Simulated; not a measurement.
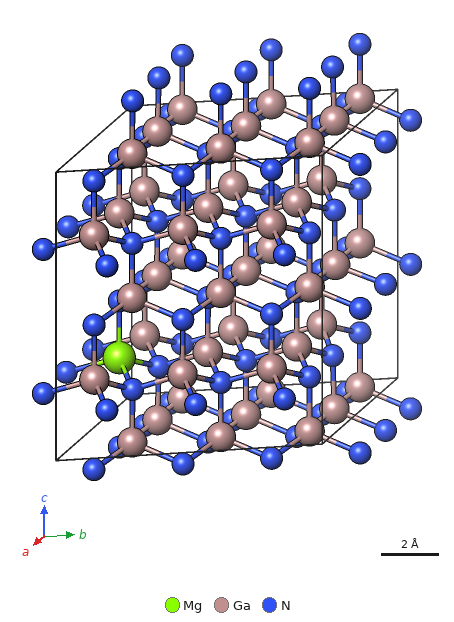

Fig. 1: The input geometry (ball-and-stick view of the cell of the calculation, seen slightly off an axis; bonded neighbours outside the cell are drawn too). Near neighbours in the crystal (not all of them lie inside the picture): Mg has 4 N at 2.05 to 2.06 Å; Ga has 4 N at 1.93 to 1.98 Å; N has 3 Ga at 1.93 to 1.94 Å and 1 Mg at 2.05 to 2.06 Å; N has 4 Ga at 1.96 to 1.98 Å.

## MgGa35N36: single-point calculation (part 1 of 2)

MgGa35N36 (defect cell, 72 atoms in the cell), computed with DFT, PBE, plane waves, PAW, spin-polarised.

The structure derives from a Materials Project entry.

The input
```yaml
crystal:
  lattice:
    - [-4.8275562052, -8.3615726238, 0.0]
    - [9.6551124103, 0.0, 0.0]
    - [0.0, 0.0, 10.4863367579]
  atoms:
    - { symbol: Mg, position: [0.5557549734, 0.111448829, 0.2488994974], spin: 0.2 }
    - { symbol: Ga, position: [0.555737732, 0.1114230746, 0.7498546952] }
    - { symbol: Ga, position: [0.5544193452, 0.4434358843, 0.2491751437] }
    - { symbol: Ga, position: [0.5558002371, 0.4450206527, 0.7494526399] }
    - { symbol: Ga, position: [0.2237526531, 0.1127740411, 0.2491634897] }
    - { symbol: Ga, position: [0.2221562953, 0.1113720608, 0.7494536348] }
    - { symbol: Ga, position: [0.5544387163, 0.7781713785, 0.2491996678] }
    - { symbol: Ga, position: [0.555791731, 0.7779147216, 0.749465093] }
    - { symbol: Ga, position: [0.2224100191, 0.4447801154, 0.2489657137] }
    - { symbol: Ga, position: [0.2224080011, 0.4447761745, 0.7495029813] }
    - { symbol: Ga, position: [0.8890544071, 0.112766219, 0.2491737411] }
    - { symbol: Ga, position: [0.8892598434, 0.1113671087, 0.7494514735] }
    - { symbol: Ga, position: [0.2237537088, 0.7781581921, 0.2491976738] }
    - { symbol: Ga, position: [0.2221691458, 0.7779156528, 0.7494503828] }
    - { symbol: Ga, position: [0.8890346049, 0.4434125363, 0.2491798409] }
    - { symbol: Ga, position: [0.8892686635, 0.4450171673, 0.7494625059] }
    - { symbol: Ga, position: [0.8890659958, 0.7781029954, 0.249461319] }
    - { symbol: Ga, position: [0.8890710606, 0.77810407, 0.7493043183] }
    - { symbol: Ga, position: [0.445574985, 0.8911104584, 0.5003164746] }
    - { symbol: Ga, position: [0.4439037259, 0.8877655765, 1.0004780098] }
    - { symbol: Ga, position: [0.4455740016, 0.2216016767, 0.5003150491] }
    - { symbol: Ga, position: [0.4438987984, 0.2232724415, 1.0004840692] }
    - { symbol: Ga, position: [0.111609188, 0.8893722247, 0.4990290717] }
    - { symbol: Ga, position: [0.1113785053, 0.8892545548, 0.9996861645] }
    - { symbol: Ga, position: [0.444730986, 0.555943615, 0.4991994591] }
    - { symbol: Ga, position: [0.4449020814, 0.5560218938, 0.9999717911] }
    - { symbol: Ga, position: [0.1112466633, 0.2224556786, 0.4992007201] }
    - { symbol: Ga, position: [0.1111585389, 0.2222847915, 0.9999516144] }
    - { symbol: Ga, position: [0.777808506, 0.8893714277, 0.4990233413] }
    - { symbol: Ga, position: [0.7779165499, 0.8892536296, 0.9996924424] }
    - { symbol: Ga, position: [0.1112511366, 0.5559422161, 0.4992021606] }
    - { symbol: Ga, position: [0.111165961, 0.5560313918, 0.9999749208] }
    - { symbol: Ga, position: [0.7760806589, 0.2216087723, 0.5003166387] }
    - { symbol: Ga, position: [0.7794245913, 0.2232802508, 1.000480496] }
    - { symbol: Ga, position: [0.7778047853, 0.5555670397, 0.49904138] }
    - { symbol: Ga, position: [0.7779169012, 0.5557917973, 0.9996885412] }
    - { symbol: "N", position: [0.5557426277, 0.111435314, 0.4453155262], spin: 0.2 }
    - { symbol: "N", position: [0.5557437083, 0.1114377665, 0.9387710149] }
    - { symbol: "N", position: [0.5556009569, 0.4446725832, 0.4380605372] }
    - { symbol: "N", position: [0.556248139, 0.4456589406, 0.9372670446] }
    - { symbol: "N", position: [0.2225030849, 0.1115769059, 0.4380545073] }
    - { symbol: "N", position: [0.2215126357, 0.1109255826, 0.937264314] }
    - { symbol: "N", position: [0.5556033549, 0.7780711732, 0.438065516] }
    - { symbol: "N", position: [0.5562504119, 0.7777229135, 0.9372707285] }
    - { symbol: "N", position: [0.2224089654, 0.444781717, 0.4375555038] }
    - { symbol: "N", position: [0.2224085745, 0.4447823305, 0.9380428984] }
    - { symbol: "N", position: [0.8891174594, 0.1115822402, 0.4380577482] }
    - { symbol: "N", position: [0.8894521381, 0.1109242545, 0.9372616942] }
    - { symbol: "N", position: [0.2225073572, 0.7780702135, 0.4380679799] }
    - { symbol: "N", position: [0.2215149694, 0.7777246888, 0.9372598927] }
    - { symbol: "N", position: [0.889113743, 0.4446750227, 0.4380594822] }
    - { symbol: "N", position: [0.8894581039, 0.445663956, 0.9372709957] }
    - { symbol: "N", position: [0.8890717048, 0.7780976788, 0.437762707] }
    - { symbol: "N", position: [0.8890684881, 0.7780985121, 0.9378543404] }
    - { symbol: "N", position: [0.4398118301, 0.8795954067, 0.1850248192], spin: 0.2 }
    - { symbol: "N", position: [0.4441916848, 0.8883371522, 0.6894597189] }
    - { symbol: "N", position: [0.4398167369, 0.22736655, 0.1850259667], spin: 0.2 }
    - { symbol: "N", position: [0.4441936216, 0.2229836374, 0.6894564449] }
    - { symbol: "N", position: [0.1112951498, 0.8892258667, 0.1880748205] }
    - { symbol: "N", position: [0.1111656334, 0.8891450702, 0.6875422608] }
    - { symbol: "N", position: [0.4448275183, 0.5560096726, 0.1879854996] }
    - { symbol: "N", position: [0.4444506545, 0.5557993801, 0.6876657326] }
    - { symbol: "N", position: [0.1111971479, 0.2223666353, 0.1879710333] }
    - { symbol: "N", position: [0.111385459, 0.2227280487, 0.6876697886] }
    - { symbol: "N", position: [0.777961652, 0.8892223675, 0.1880757002] }
    - { symbol: "N", position: [0.7780198672, 0.8891420156, 0.6875366507] }
    - { symbol: "N", position: [0.1112056791, 0.5559931119, 0.1879880941] }
    - { symbol: "N", position: [0.1113892663, 0.5557961802, 0.6876667024] }
    - { symbol: "N", position: [0.7875949482, 0.2273629854, 0.1850191502], spin: 0.2 }
    - { symbol: "N", position: [0.778841168, 0.2229864005, 0.6894579154] }
    - { symbol: "N", position: [0.7779579938, 0.5558760519, 0.1880766517] }
    - { symbol: "N", position: [0.7780314211, 0.5560094082, 0.687546914] }
  host:
    lattice:
      - [3.2183708034, 0.0, 0.0]
      - [-1.6091854017, 2.7871908746, 0.0]
      - [0.0, 0.0, 5.243168379]
    atoms:
      - { symbol: Ga, position: [0.6666666667, 0.3333333333, 0.4991348589] }
      - { symbol: Ga, position: [0.3333333333, 0.6666666667, 0.9991348589] }
      - { symbol: "N", position: [0.6666666667, 0.3333333333, 0.8758651411] }
      - { symbol: "N", position: [0.3333333333, 0.6666666667, 0.3758651411] }
basis:
  ecutwfc: 420
  xc_grid: 2
kpoints:
  mp_grid: { grid: [2, 2, 2], shift: [0.0, 0.0, 0.0] }
hamiltonian:
  xc: pbe
scf:
  occupations: { method: gaussian, width: 0.01 }
  initial_density: { chi_scale: 0.0 }
output:
  forces: true
  eigenvalues: true
magnetization:
  spin_polarized: true
```

Run on 8 threads of Intel Xeon @ 2.50GHz (Skylake/Cascade Lake), 189 GiB of memory available, shared host.

Run as:
```bash
dft run input.yaml --threads 8 --pin off --max-ram 20480MiB --backend cpu --events-out ev --progress --plain --runs-dir out
```

What the program printed
```
Engine: dft, x86_64-unknown-linux-gnu
Pseudopotentials: kind: paw
Pseudopotential: Mg, paw, valence charge 10, recommended cutoff 420 eV (normal), Mg.paw
Pseudopotential: Ga, paw, valence charge 13, recommended cutoff 420 eV (normal), Ga.paw
Pseudopotential: N, paw, valence charge 5, recommended cutoff 420 eV (normal), N.paw
Functional definition: PBE
  parameter kappa = 0.804
  parameter beta = 0.06672455060314922
  exchange = pbe_x(kappa = kappa, mu = beta*pi^2/3)
  correlation = pbe_c(beta = beta)
Crystal: 72 atoms, lattice volume = 846.582 Å³
Basis set: ecut = 420 eV, 16529 PW (Γ), exchange–correlation on 144×144×144 points (8 copies of the dense FFT grid, shifted against one another)
Bands: 395, of which v1, the nominal top of the filled ones, is band 323 counted from 1 (322 counted from 0)
Symmetry: 1 space group operations
Space group: P1 (ITA 1), of the structure as read, at distance tolerance 9.5e-5 Å
Magnetic group: BNS 1.1 (UNI 1), of the structure as read, at distance tolerance 9.5e-5 Å
k-points: 8
Non-local potential: Mg, projectors of the file, l = 0: 3, l = 1: 2, l = 2: 1
Non-local potential: Ga, projectors of the file, l = 0: 2, l = 1: 2, l = 2: 3, l = 3: 1
Non-local potential: N, projectors of the file, l = 0: 2, l = 1: 2, l = 2: 1
PAW form: soft (Blöchl's): semilocal exchange-correlation on the pseudo side does not see the compensation charge
PAW one-centre angular grid: Mg, 110 points (default); XC on 64 Gauss nodes
PAW one-centre angular grid: Ga, 590 points (default); XC on 64 Gauss nodes
PAW one-centre angular grid: N, 110 points (default); XC on 64 Gauss nodes
Initial density: superposition of atomic densities (chi_scale 0, normalization cell)
Starting moments: Σ|m| = 1 μB on 5 of 72 sites
Initial wavefunctions: pseudopotential atomic-orbital guess
Functional: x = pbe(κ = 0.804, μ = 0.2195149727645171), c = pbe(β = 0.06672455060314922)
SCF iter   1: F=—  HF=-148252.709976 eV  |F-HF|=—  |Δ(HF+E_count)|=         —  Δρ=7.88e-2 (↑7.74e-2 ↓7.88e-2)  dr2=2.43e2  dr2_m=1.43e-1  M=0.131 μB ∫|m|=0.304 μB  β_m=0.30  ethr=3.10e-3  ⟨swp⟩=5.1  Hψ=19600  notcnv=0  defer=187
preconditioner: auto → Kerker (q_TF=auto, 2.607 Å⁻¹)  [metal: Δε(μ)=0.010 eV  Ē_g=15.693 eV  σ=0.010 eV  W_gap=0.50  n_scr=242 (ndim 8)  ℏωp=32.2 eV  f_vac=0.000  D(μ)=24.57/eV (n_scr^D=162)]
spin=Collinear: Kerker preconditioning applied to the charge; magnetization (m = ρ↑ − ρ↓) channel mixes plain (no charge-response kernel on spin).
SCF iter   2: F=—  HF=-148205.229784 eV  |F-HF|=—  |Δ(HF+E_count)|=    4.75e1  Δρ=4.39e-2 (↑4.33e-2 ↓4.39e-2)  dr2=7.86e1  dr2_m=6.80e-2  M=0.243 μB ∫|m|=0.357 μB  β_m=0.30  ethr=3.10e-3  ⟨swp⟩=2.5  Hψ=12442  notcnv=0  defer=1094
preconditioner: auto → Resta (q_TF=auto, 2.607 Å⁻¹)  ε∞=5.1  [insulator: Δε(μ)=0.030 eV  Ē_g=15.989 eV  σ=0.010 eV  W_gap=0.97  n_scr=242 (ndim 8)  ℏωp=32.2 eV  f_vac=0.000  D(μ)=3.23/eV (n_scr^D=8)  ε∞_Penn≈5.1]
spin=Collinear: Resta preconditioning applied to the charge; magnetization (m = ρ↑ − ρ↓) channel mixes plain (no charge-response kernel on spin).
SCF iter   3: F=—  HF=-148185.314015 eV  |F-HF|=—  |Δ(HF+E_count)|=    1.99e1  Δρ=1.84e-2 (↑1.84e-2 ↓1.81e-2)  dr2=6.00e0  dr2_m=3.37e-2  M=0.250 μB ∫|m|=0.352 μB  β_m=0.30  ethr=3.10e-3  ⟨swp⟩=3.2  Hψ=13167  notcnv=0  defer=1094
SCF iter   4: F=—  HF=-148184.723915 eV  |F-HF|=—  |Δ(HF+E_count)|=   5.90e-1  Δρ=4.91e-3 (↑4.91e-3 ↓4.70e-3)  dr2=4.21e-1  dr2_m=1.69e-2  M=0.250 μB ∫|m|=0.340 μB  β_m=0.30  ethr=9.30e-4  ⟨swp⟩=3.4  Hψ=11656  notcnv=0  defer=1082
SCF iter   5: F=—  HF=-148184.752763 eV  |F-HF|=—  |Δ(HF+E_count)|=   2.88e-2  Δρ=2.31e-3 (↑2.26e-3 ↓2.31e-3)  dr2=8.12e-2  dr2_m=8.89e-3  M=0.250 μB ∫|m|=0.331 μB  β_m=0.30  ethr=6.53e-5  ⟨swp⟩=3.0  Hψ=10412  notcnv=0  defer=1082
SCF iter   6: F=—  HF=-148184.782685 eV  |F-HF|=—  |Δ(HF+E_count)|=   2.99e-2  Δρ=1.49e-3 (↑1.44e-3 ↓1.49e-3)  dr2=4.09e-2  dr2_m=4.84e-3  M=0.249 μB ∫|m|=0.324 μB  β_m=0.30  ethr=1.26e-5  ⟨swp⟩=2.1  Hψ=10270  notcnv=0  defer=1082
SCF iter   7: F=—  HF=-148184.813151 eV  |F-HF|=—  |Δ(HF+E_count)|=   3.05e-2  Δρ=6.54e-4 (↑6.46e-4 ↓6.54e-4)  dr2=1.88e-3  dr2_m=2.68e-3  M=0.249 μB ∫|m|=0.318 μB  β_m=0.30  ethr=6.33e-6  ⟨swp⟩=3.0  Hψ=10440  notcnv=0  defer=1082
Mixer restart at iter 7: flushing history
spin-set hold released at iteration 7 (site moments contracting): the magnetisation degrees of freedom join the quasi-Newton model from the next iteration; the mixer history was flushed
SCF iter   8: F=—  HF=-148184.813984 eV  |F-HF|=—  |Δ(HF+E_count)|=   8.33e-4  Δρ=4.84e-4 (↑4.80e-4 ↓4.84e-4)  dr2=8.60e-4  dr2_m=1.49e-3  M=0.248 μB ∫|m|=0.313 μB  β_m=0.65  ethr=2.91e-7  ⟨swp⟩=2.0  Hψ=8623  notcnv=0  defer=1082
SCF iter   9: F=—  HF=-148184.815603 eV  |F-HF|=—  |Δ(HF+E_count)|=   1.62e-3  Δρ=1.00e-4 (↑1.00e-4 ↓7.11e-5)  dr2=1.29e-4  dr2_m=3.20e-5  M=0.246 μB ∫|m|=0.300 μB  β_m=0.66  ethr=1.33e-7  ⟨swp⟩=2.0  Hψ=10436  notcnv=0  defer=1082
SCF iter  10: F=—  HF=-148184.815665 eV  |F-HF|=—  |Δ(HF+E_count)|=   6.22e-5  Δρ=5.01e-5 (↑2.86e-5 ↓5.01e-5)  dr2=2.99e-5  dr2_m=7.50e-6  M=0.246 μB ∫|m|=0.297 μB  β_m=0.78  ethr=2.00e-8  ⟨swp⟩=2.0  Hψ=10173  notcnv=0  defer=1082
SCF iter  11: F=—  HF=-148184.813821 eV  |F-HF|=—  |Δ(HF+E_count)|=   1.84e-3  Δρ=2.65e-5 (↑2.65e-5 ↓1.47e-5)  dr2=1.57e-5  dr2_m=8.20e-7  M=0.246 μB ∫|m|=0.296 μB  β_m=0.76  ethr=4.64e-9  ⟨swp⟩=2.0  Hψ=11336  notcnv=0  defer=1082
SCF iter  12: F=—  HF=-148184.813825 eV  |F-HF|=—  |Δ(HF+E_count)|=   3.52e-6  Δρ=4.33e-6 (↑3.45e-6 ↓4.33e-6)  dr2=5.88e-7  dr2_m=2.29e-8  M=0.245 μB ∫|m|=0.295 μB  β_m=0.87  ethr=2.44e-9  ⟨swp⟩=2.0  Hψ=9422  notcnv=0  defer=1082
SCF iter  13: F=—  HF=-148184.813825 eV  |F-HF|=—  |Δ(HF+E_count)|=   4.46e-7  Δρ=3.06e-6 (↑3.06e-6 ↓2.67e-6)  dr2=2.88e-7  dr2_m=1.98e-9  M=0.245 μB ∫|m|=0.295 μB  β_m=0.72  ethr=1.55e-11  ⟨swp⟩=12.4  Hψ=33555  notcnv=0
SCF iter  14: F=—  HF=-148184.813825 eV  |F-HF|=—  |Δ(HF+E_count)|=   8.48e-8  Δρ=7.40e-7 (↑7.38e-7 ↓7.40e-7)  dr2=8.37e-9  dr2_m=2.31e-9  M=0.245 μB ∫|m|=0.295 μB  β_m=0.86  ethr=1.55e-11  ⟨swp⟩=2.0  Hψ=19026  notcnv=0
SCF iter  15: F=-148184.813825 eV  HF=-148184.813825 eV  |F-HF|=8.15e-10  |Δ(HF+E_count)|=   1.08e-8  Δρ=3.29e-7 (↑3.12e-7 ↓3.29e-7)  dr2=2.17e-9  dr2_m=3.97e-10  M=0.245 μB ∫|m|=0.295 μB  ethr=1.30e-12  ⟨swp⟩=3.0  Hψ=14003  notcnv=0
SCF 1 converged in 15 iterations: F = -148184.813825 eV  dr2 = 2.17e-9
  greatest PAW one-centre occupation: 1.000 electrons in one spin orbital (limit 2), on the Mg atom at site 0 (counted from 0), in its partial waves of l = 0
```

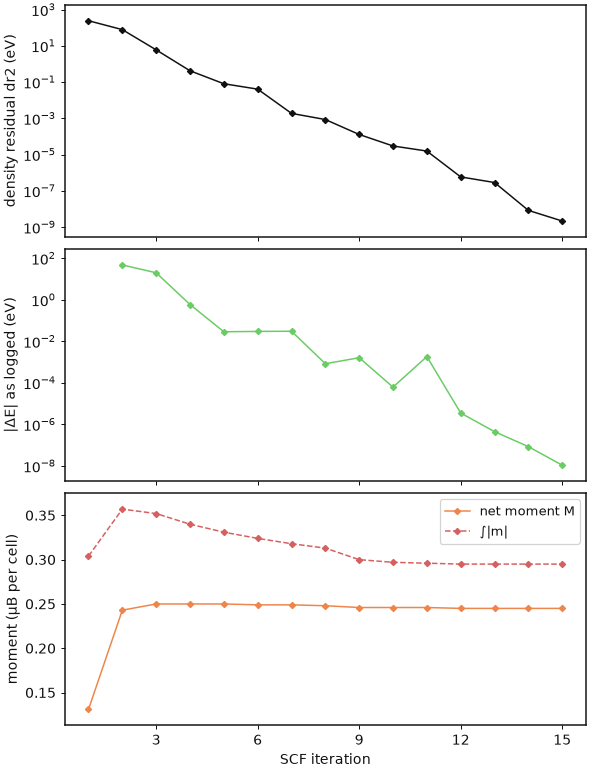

Fig. 2: Convergence of the self-consistent field: density residual dr2, size of the energy change and magnetic moment against the SCF iteration. The residual falls at every step. The net moment goes from 0.1 to 0.2 μB per cell.

```
SCF converged after 15 iterations
Magnetization: 0.2452 μB (322.6226 up, 322.3774 down)
Absolute magnetization: 0.2957 μB (∫|ρ↑−ρ↓|, with the PAW one-centre terms)
Spin contamination: 0.0008 ħ² per cell (⟨S²⟩ above its minimum at these occupations)
Per-site moments (μB) at R_I (Å): [(0.000939606688700879, 0.8460465080823306), (-3.274781642809333e-5, 0.8125961299453041), (0.0006904901417955432, 0.7956678691546083), (-2.5071401393287536e-5, 0.8086193183889866), (0.000690247101289294, 0.795632349307168), (-2.508538504139323e-5, 0.8086217711988738), (0.000690324611351215, 0.7956514940824957), (-2.5062907779934886e-5, 0.8085845788947674), (0.00035873947424924183, 0.8112287929830599), (-2.9063377077344022e-5, 0.8112111220640233), (0.000689959049664724, 0.795633780286411), (-2.5081893881637803e-5, 0.8086189094924988), (0.0006901765237391068, 0.795670505960223), (-2.5066395082809106e-5, 0.8085643696702118), (0.0006903166222918091, 0.795623580772607), (-2.507054110196946e-5, 0.8086105603791744), (0.0003136201564469468, 0.8111732745936193), (-2.7034995920239217e-5, 0.8112774442079511), (0.00015739705498703875, 0.7963045821779617), (0.000300972969751997, 0.7987754872109356), (0.00015744702587425213, 0.796336094342066), (0.000300865456507422, 0.7987549837643002), (7.258463311882319e-5, 0.810497659057111), (0.00011539399755549587, 0.8108496498888903), (7.872962499936538e-5, 0.8105044044545389), (0.00013642291793392668, 0.811356711408833), (7.869212520694031e-5, 0.8105225123768413), (0.00013638943116712305, 0.8113581874625797), (7.253998885577716e-5, 0.8105092575500594), (0.00011536561919844124, 0.8108424724528258), (7.87189538102045e-5, 0.8105061747968704), (0.0001364430981660652, 0.811351801641317), (0.00015741517915224295, 0.7963481632045448), (0.0003008670807434046, 0.7987402552917988), (7.260471303119466e-5, 0.8105295612799692), (0.00011542419748224751, 0.8108460435658947), (0.0034815922084993583, 0.7963045821779617), (0.008409481277287157, 0.8163491444562331), (0.001866308341381855, 0.8105373790041008), (0.004492745148692578, 0.8108507471270969), (0.001865363269315367, 0.810531326536626), (0.004490511928086541, 0.8108586233080682), (0.0018644049346306245, 0.8105044044545389), (0.004491293019432214, 0.8108424724528258), (0.0010640693027069929, 0.8118518110975069), (0.00280199527799571, 0.812808435014996), (0.0018644351818046523, 0.8105225123768413), (0.004489684139639317, 0.8108701149735642), (0.0018644417710114705, 0.810497659057111), (0.004491389584005189, 0.8108496498888903), (0.0018655679585183747, 0.8105295612799692), (0.004490997371385, 0.8108460435658947), (0.0015296601921157345, 0.8120176230911673), (0.0033312639914431777, 0.8120808117847894), (0.025092243890362874, 0.7956514940824957), (-0.0005249040223338508, 0.8085643696702118), (0.02506453563786692, 0.795632349307168), (-0.00052541403730125, 0.8086193183889866), (0.008141697231852823, 0.8111922437658199), (-0.0006229604404711824, 0.8112871490651602), (0.015766646323237685, 0.8107285069548058), (-0.00044612812333549347, 0.8112252467139784), (0.015748068202035476, 0.8106718072786978), (-0.00044631381935256935, 0.8112372815762844), (0.008137951769767343, 0.8111732745936193), (-0.00062284538437279, 0.8112774442079511), (0.015767078418968815, 0.8107493915906088), (-0.00044609503156607503, 0.8112111220640233), (0.02505593836037518, 0.795623580772607), (-0.0005253350761150955, 0.8086105603791744), (0.00814118961785968, 0.8111824462290227), (-0.0006231350095950993, 0.8112808111459284)]
Free energy (F): -148184.813825 eV
Harris-Foulkes:  -148184.813825 eV  (|F-HF|=8.15e-10)
Internal energy: -148184.813735 eV  (E = F + TS)
E sigma→0 (E₀):  -148184.813780 eV
Entropy (-TS):   -0.000090 eV (-0.001 meV/atom)
Fermi energy:    9.117916 eV
--- Per-component energies (eV) ---
  E_band       = -756.218179
  E_kinetic    = 8821.950894
  E_local      = -70959.453930  (includes V_loc(G=0)·N_el)
  E_nonlocal   = 16741.859221
  E_hartree    = 32395.705564
  E_xc         = -4584.740938
  E_vxc        = -4792.268630  (∫ρ·V_xc dr)
  E_paw        = -74632.947967  (= ΣΔE_a)
  E_vpaw       = -15359.718042  (= ΣTr[D̂ρ^β])
  E_aug_tail   = 0.002695  (compensation charges beyond the density's cutoff)
  E_ewald      = -55967.189273
  E_smearing   = -0.000090  (= −TS)
  E_closure    = 0.000000  (closes the sum)
  Σ components = -148184.813825   (vs F -148184.813825, Δ=0.00e0)
```

Time and hardware: the run behind this (72 atoms in its input) took 2.8 min (wall time) on 8 threads of Intel Xeon at 2.5 GHz (Skylake/Cascade Lake). The machine was shared, so the time is rough. The program was a development build.
